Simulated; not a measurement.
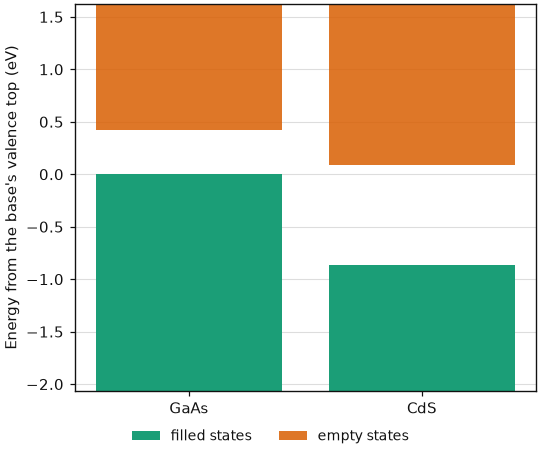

Band line-up at the interface of GaAs(110) with a film of CdS(110) strained to its plane (in-plane strains −2.8 and −2.8 %); bulk band edges are aligned through the mean electrostatic potential of the relaxed stack. Computed with an electronic-structure code: DFT PBEsol, scalar-relativistic, plane waves, PAW.

Q: What are the offsets and the type of line-up?

A: Going from GaAs to CdS, the valence top moves by −0.87 eV and the conduction bottom by −0.34 eV. The line-up is type II (staggered): electrons collect in CdS and holes in GaAs.

Q: What are the two gaps?

A: The gap of GaAs is 0.42 eV and that of the strained CdS 0.95 eV.

Semilocal gaps are too small, which bears most on the conduction side.
